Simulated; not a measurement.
# Sc: a listed cell, distorted in several ways

How do energy, forces, pressure and gap of Sc change under further strains and shifts, swapped elements? Each case is one self-consistent run.

Computed with an electronic-structure code (DFT PBE, scalar-relativistic, plane waves, PAW, unless a step's input says otherwise).

1 further run of the same task is left out (it didn't finish).

## 1. The structure to begin with

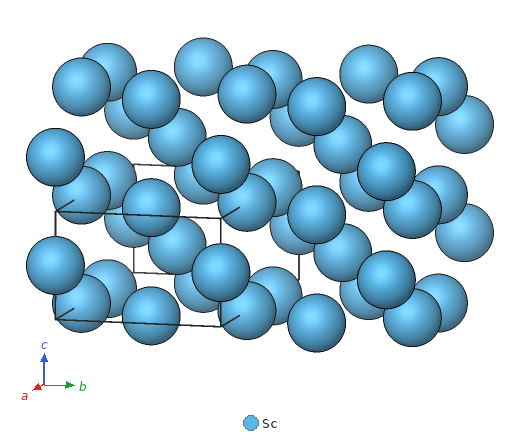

The starting structure, seen slightly off an axis (scandium blue). 1×2×2 cells are drawn. Atoms on the faces are drawn again on the opposite ones. The cell drawn here is the conventional one.

Cell or atoms stand a little off a more symmetric structure (P6/mmm at a tolerance of 0.3 Å), so results at this geometry aren't those of that ideal crystal.

Coordinates:

```xyz
3
Lattice="4.4040 -2.5003 0.0000 4.4040 2.5003 0.0000 -0.0035 0.0000 3.2007" Properties=species:S:1:pos:R:3 pbc="T T T"
Sc    2.9317    0.0000    3.1851
Sc   -0.0017    0.0000    1.6004
Sc    5.8729    0.0000    0.0157
```

The structure comes from the Materials Project (structure only).

## 2. Substitution of an element, cell strained: Sc → Al, first probe

What differs from the listed cell: Al takes all sites of Sc, and lengths are scaled by 0.827 as a first guess of the size; strain xx, yy, zz, yz, xz, xy = +0.2, -0.9, +1.0, +0.0, +0.2, +0.0 %; atoms moved by 0.06 Å root mean square, at most 0.07 Å.

The input, input.yaml:

```yaml
crystal:
  lattice:
    - [3.648089769, -2.0484919615, 0.0084503857]
    - [3.648089769, 2.0484919615, 0.0084503857]
    - [0.0032624269, 0.0, 2.6728541312]
  atoms:
    - { symbol: Al, position: [0.3329364138, 0.3329364138, 0.9721629286] }
    - { symbol: Al, position: [0.0, 0.0, 0.5] }
    - { symbol: Al, position: [0.6670635862, 0.6670635862, 0.0278370714] }
basis:
  ecutwfc: 420
kpoints:
  mp_grid: { grid: [6, 6, 6] }
hamiltonian:
  xc: pbe
scf:
  occupations: { method: gaussian, width: 0.1 }
output:
  forces: true
  stress: true
  eigenvalues: true
```

Launch:

```sh
> dft run input.yaml --threads 1 --pin off --max-ram 1331MiB --backend cpu --events-out ev --progress --plain --runs-dir out
```

Standard output, shortened:

```text
[...]
SCF converged after 6 iterations
Free energy (F): -1611.246188 eV
[...]
E sigma→0 (E₀):  -1611.242374 eV
Entropy (-TS):   -0.007627 eV (-2.542 meV/atom)
Fermi energy:    10.186762 eV
[...]
--- Forces (eV/Å), atoms counted from 1 ---
  atom   1  Al     0.29195883     0.00000000    -0.15561426
  atom   2  Al     0.00000000    -0.00000000     0.00000000
  atom   3  Al    -0.29195883    -0.00000000     0.15561426
[...]
--- Stress (GPa, compression-positive) ---
       35.779939       0.000000      -0.136059
        0.000000      39.582974      -0.000000
       -0.136059      -0.000000      19.001396
  P = ⅓ Tr σ = 31.4548 GPa (314.548 kbar)
--- Band table (eV; the first three rows and the last of 68) ---
  k-point 0: bands = ["-2.3255", "7.8205", "7.8874", "8.0074", "8.1260", "10.1354", "10.3426", "16.9232", "17.9616"]
[...]
```

It took 1.9 s on 1 thread of an Arm CPU, shared host; peak memory 0.29 GiB.

## 3. Substitution of an element, cell strained: Sc → Al

Changes to input.yaml since step 2:

```diff
@@ -12,3 +12,3 @@
 kpoints:
-  mp_grid: { grid: [6, 6, 6] }
+  mp_grid: { grid: [12, 12, 16] }
 hamiltonian:
```

Launch:

```sh
> dft run input.yaml --threads 1 --pin off --max-ram 1331MiB --backend cpu --events-out ev --progress --plain --runs-dir out
```

Standard output, shortened:

```text
Warning: RAYON_NUM_THREADS=1 ignored (pool sized by the plan → 1); use --threads N
[...]
Pseudopotentials: kind: paw
Pseudopotential: Al, paw, valence charge 3, recommended cutoff 420 eV (normal), Al.paw
Functional definition: PBE
[...]
Crystal: 3 atoms, lattice volume = 39.949 Å³
Basis set: ecut = 420 eV, 783 PW (Γ), exchange–correlation on 60×60×36 points (8 copies of the dense FFT grid, shifted against one another)
Bands: 9, of which v1, the nominal top of the filled ones, is band 5 counted from 1 (4 counted from 0)
Symmetry: 4 space group operations
Space group: C2/m (ITA 12), of the structure as read, at distance tolerance 3.4e-5 Å
k-points: 632 of 2304
[...]
SCF iter   1: F=—  HF=-1611.239595 eV  |F-HF|=—  |Δ(HF+E_count)|=         —  Δρ=2.06e-3  dr2=2.29e-3  ethr=1.77e-3  ⟨swp⟩=6.0  Hψ=47949  notcnv=0
[...]
SCF iter   6: F=-1611.238905 eV  HF=-1611.238905 eV  |F-HF|=7.95e-10  |Δ(HF+E_count)|=   2.10e-8  Δρ=1.05e-6  dr2=1.08e-9  ethr=6.46e-10  ⟨swp⟩=3.5  Hψ=26064  notcnv=0
[...]
SCF converged after 6 iterations
Free energy (F): -1611.238905 eV
[...]
E sigma→0 (E₀):  -1611.236684 eV
Entropy (-TS):   -0.004441 eV (-1.480 meV/atom)
Fermi energy:    10.391642 eV
[...]
--- Forces (eV/Å), atoms counted from 1 ---
  atom   1  Al     0.32309814     0.00000000    -0.15592999
  atom   2  Al     0.00000000    -0.00000000     0.00000000
  atom   3  Al    -0.32309814    -0.00000000     0.15592999
[...]
--- Stress (GPa, compression-positive) ---
       32.174464       0.000000      -0.671455
        0.000000      39.103610      -0.000000
       -0.671455      -0.000000      20.833782
  P = ⅓ Tr σ = 30.7040 GPa (307.040 kbar)
--- Band table (eV; the first three rows and the last of 632) ---
  k-point 0: bands = ["-2.3261", "7.8189", "7.8877", "8.0017", "8.1272", "10.1350", "10.3437", "16.9224", "17.9598"]
[...]
```

Run time: 16 s. Hardware: 1 thread of an Arm CPU, shared host; peak memory 0.48 GiB.

## 4. Substitution of an element, cell strained: Sc → In, first probe

The change: In takes all sites of Sc, and lengths are scaled by 0.901 as a first guess of the size; strain xx, yy, zz, yz, xz, xy = +4.8, +4.2, -4.5, +0.0, -4.0, +0.0 %; atoms moved by 0.06 Å root mean square, at most 0.07 Å.

The input, input.yaml:

```yaml
crystal:
  lattice:
    - [4.1575826995, -2.3484688485, -0.1601421035]
    - [4.1575826995, 2.3484688485, -0.1601421035]
    - [-0.1196671857, 0.0, 2.7545099547]
  atoms:
    - { symbol: In, position: [0.3284157358, 0.3284157358, 1.0138364355] }
    - { symbol: In, position: [0.0, 0.0, 0.5] }
    - { symbol: In, position: [0.6715842642, 0.6715842642, -0.0138364355] }
basis:
  ecutwfc: 420
kpoints:
  mp_grid: { grid: [4, 4, 6] }
hamiltonian:
  xc: pbe
scf:
  occupations: { method: gaussian, width: 0.1 }
output:
  forces: true
  stress: true
  eigenvalues: true
```

Launch:

```sh
> dft run input.yaml --threads 1 --pin off --max-ram 1331MiB --backend cpu --events-out ev --progress --plain --runs-dir out
```

Standard output, shortened:

```text
Warning: RAYON_NUM_THREADS=1 ignored (pool sized by the plan → 1); use --threads N
[...]
Pseudopotentials: kind: paw
Pseudopotential: In, paw, valence charge 13, recommended cutoff 420 eV (normal), In.paw
Functional definition: PBE
[...]
Crystal: 3 atoms, lattice volume = 53.700 Å³
Basis set: ecut = 420 eV, 1041 PW (Γ), exchange–correlation on 64×64×40 points (8 copies of the dense FFT grid, shifted against one another)
Bands: 24, of which v1, the nominal top of the filled ones, is band 20 counted from 1 (19 counted from 0)
Symmetry: 4 space group operations
Space group: C2/m (ITA 12), of the structure as read, at distance tolerance 3.8e-5 Å
k-points: 34 of 96
[...]
SCF iter   1: F=—  HF=-16790.480799 eV  |F-HF|=—  |Δ(HF+E_count)|=         —  Δρ=2.20e-3  dr2=1.93e-3  ethr=1.77e-3  ⟨swp⟩=6.3  Hψ=4147  notcnv=0
[...]
SCF iter   6: F=-16790.479709 eV  HF=-16790.479709 eV  |F-HF|=2.80e-8  |Δ(HF+E_count)|=   9.21e-8  Δρ=1.22e-5  dr2=4.18e-8  ethr=2.56e-10  ⟨swp⟩=6.8  Hψ=3885  notcnv=0
[...]
SCF converged after 6 iterations
Free energy (F): -16790.479709 eV
[...]
E sigma→0 (E₀):  -16790.477944 eV
Entropy (-TS):   -0.003529 eV (-1.176 meV/atom)
Fermi energy:    17.012340 eV
[...]
--- Forces (eV/Å), atoms counted from 1 ---
  atom   1  In     0.86799178    -0.00000000     0.02090451
  atom   2  In    -0.00000000     0.00000000     0.00000000
  atom   3  In    -0.86799178     0.00000000    -0.02090451
[...]
--- Stress (GPa, compression-positive) ---
       43.800245       0.000000      -1.169312
        0.000000      44.724734      -0.000000
       -1.169312      -0.000000      56.897479
  P = ⅓ Tr σ = 48.4742 GPa (484.742 kbar)
--- Band table (eV; the first three rows and the last of 34) ---
  k-point 0: bands = ["0.5805", "1.0130", "1.1029", "1.2825", "1.4169", "1.5159", "1.5715", "1.5727", "1.6254", "1.7256", "1.7793", "1.8328", "1.8347", "2.1877", "2.2217", "4.0496", "14.1522", "14.2917", "14.6071", "14.6583", "14.9193", "14.9439", "24.1791", "28.9709"]
[...]
```

It took 3 s on 1 thread of an Arm CPU, shared host; peak memory 0.31 GiB.

## 5. Substitution of an element, cell strained: Sc → In

Changes to input.yaml since step 4:

```diff
@@ -12,3 +12,3 @@
 kpoints:
-  mp_grid: { grid: [4, 4, 6] }
+  mp_grid: { grid: [10, 10, 16] }
 hamiltonian:
@@ -21 +21,2 @@
   eigenvalues: true
+  populations: true
```

Launch:

```sh
> dft run input.yaml --threads 1 --pin off --max-ram 1331MiB --backend cpu --events-out ev --progress --plain --runs-dir out
```

Standard output, shortened:

```text
Warning: RAYON_NUM_THREADS=1 ignored (pool sized by the plan → 1); use --threads N
[...]
Pseudopotentials: kind: paw
Pseudopotential: In, paw, valence charge 13, recommended cutoff 420 eV (normal), In.paw
Functional definition: PBE
[...]
Crystal: 3 atoms, lattice volume = 53.700 Å³
Basis set: ecut = 420 eV, 1041 PW (Γ), exchange–correlation on 64×64×40 points (8 copies of the dense FFT grid, shifted against one another)
Bands: 24, of which v1, the nominal top of the filled ones, is band 20 counted from 1 (19 counted from 0)
Symmetry: 4 space group operations
Space group: C2/m (ITA 12), of the structure as read, at distance tolerance 3.8e-5 Å
k-points: 447 of 1600
[...]
SCF iter   1: F=—  HF=-16790.567754 eV  |F-HF|=—  |Δ(HF+E_count)|=         —  Δρ=1.95e-3  dr2=1.59e-3  ethr=1.77e-3  ⟨swp⟩=6.2  Hψ=54287  notcnv=0
[...]
SCF iter   6: F=-16790.566706 eV  HF=-16790.566706 eV  |F-HF|=5.88e-8  |Δ(HF+E_count)|=   1.84e-7  Δρ=1.38e-5  dr2=6.80e-8  ethr=2.56e-10  ⟨swp⟩=7.2  Hψ=52138  notcnv=0
[...]
SCF converged after 6 iterations
Free energy (F): -16790.566706 eV
[...]
E sigma→0 (E₀):  -16790.564318 eV
Entropy (-TS):   -0.004775 eV (-1.592 meV/atom)
Fermi energy:    16.903176 eV
[...]
--- Forces (eV/Å), atoms counted from 1 ---
  atom   1  In     0.89807573    -0.00000000     0.01260766
  atom   2  In     0.00000000     0.00000000     0.00000000
  atom   3  In    -0.89807573     0.00000000    -0.01260766
[...]
--- Stress (GPa, compression-positive) ---
       44.964494       0.000000       0.020187
        0.000000      50.449289      -0.000000
        0.020187      -0.000000      50.320542
  P = ⅓ Tr σ = 48.5781 GPa (485.781 kbar)
--- Band table (eV; the first three rows and the last of 447) ---
[... band rows left out ...]
[...]
--- Löwdin populations: 3 sites ---
  site symbol       q [e]
     0     In     13.0006
     1     In     12.9119
     2     In     13.0006
  spilling = 0.002229 (of n_electrons = 39.000000)
```

Wall time 45 s (1 thread of an Arm CPU, shared host); peak memory 0.63 GiB.

Per atom:

| atom | Löwdin electrons |
| --- | --- |
| In1 | 13.00 |
| In2 | 12.91 |
| In3 | 13.00 |

[end of part 1 of 2]
